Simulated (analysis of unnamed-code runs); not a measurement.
# Polaron hop: electron on Ti in K₂TiF₆

In K₂TiF₆ (P3̄m1) one electron was added, which traps itself on a Ti atom with the lattice distorted round it. The picture follows the energy (PBEsol+U, 54 atoms) while all atoms move in a straight line from the structure with the electron on one atom to that with it on another, 4.6 Å away, keeping the lowest state found at each point.

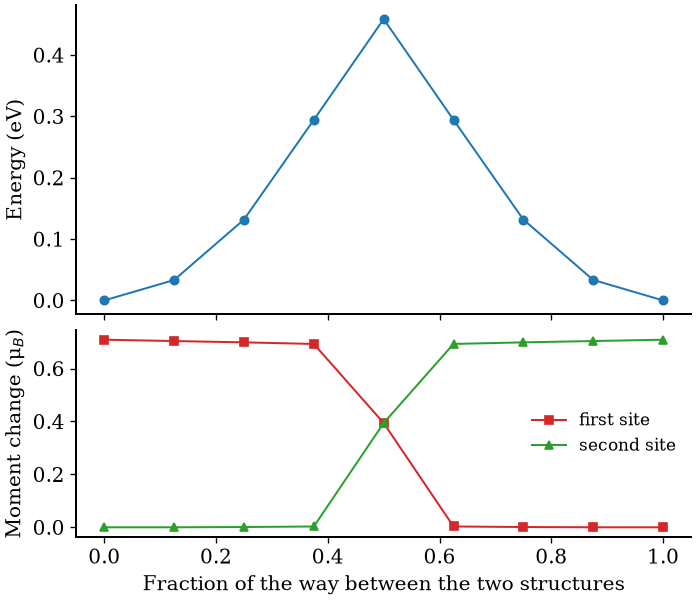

The energy rises to 0.46 eV halfway, and both ends are alike. At the start the electron sits on the first Ti atom, whose moment differs from that in the host by 0.71 μB; at the end it sits on the second. At the top both atoms share it (0.39 and 0.39 μB). The straight line between the structures isn't the lowest path, and only a few of its points were run, so this is a rough figure for the barrier. Both the trapping and the barrier depend on the U that was chosen.

Unless a measurement is named, the values are calculated.

Wall times in the study that this comes from, which may hold more runs than are used here (K2TiF6, 54 atoms, k-mesh 1×1×1, cutoff 420 eV), all on 8 threads of Arm Neoverse V2, shared host:

| run | level | charge | runs | wall time |
| --- | --- | --- | --- | --- |
| relaxation of atoms | PBEsol+U | 0 | 1 | 12 s |
| relaxation of atoms | PBEsol+U, spin-polarised | -1 | 2 | 47 to 65 s each |
| SCF, from a saved state | PBEsol+U, spin-polarised | -1 | 10 | 7 s to 3 min each |
| SCF | PBEsol+U, spin-polarised | -1 | 1 | 35 s |

Each time is that of one step. Some steps read the files of earlier runs, which need not all be listed here.
